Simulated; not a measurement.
# Resistivity of NbC from phonon scattering

Niobocarbide (NbC), cubic, space group Fm3̄m (No. 225), a = 4.485 Å. Computed with PBE: phonons by linear response on 6 × 6 × 6 wavevectors and couplings interpolated to a 40 × 40 × 40 mesh, at the computed lattice constants.

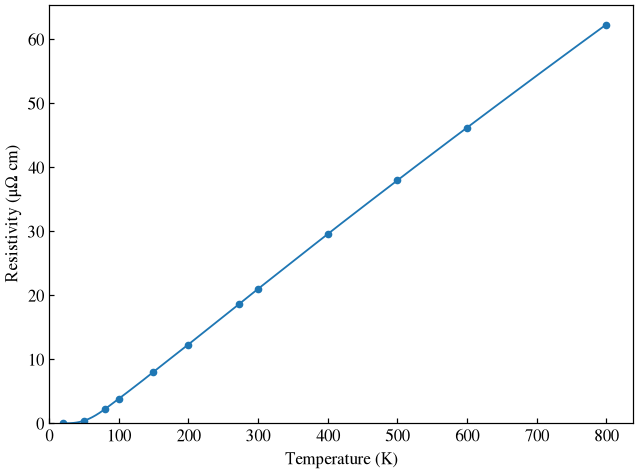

At 300 K scattering by phonons gives 21.0 μΩ cm. Above room temperature the resistivity rises as T to the power 1.11, almost in proportion to T. Between 20 and 50 K the resistivity rises as T to the power 6.2: fewer phonons are excited, and those that are scatter electrons through small angles. Impurities, defects and surfaces, which add to the resistivity of a real sample, are left out.

Cost of the run (DFPT phonons and electron-phonon coupling, PBE, NbC, 2 atoms, k-mesh 24×24×24, cutoff 420 eV, q-mesh 6×6×6, dense mesh 40×40×40): 3.5 min of wall time on 1 × NVIDIA GB200 (shared by up to 2 runs) with 16 threads of Arm Neoverse V2, shared host.
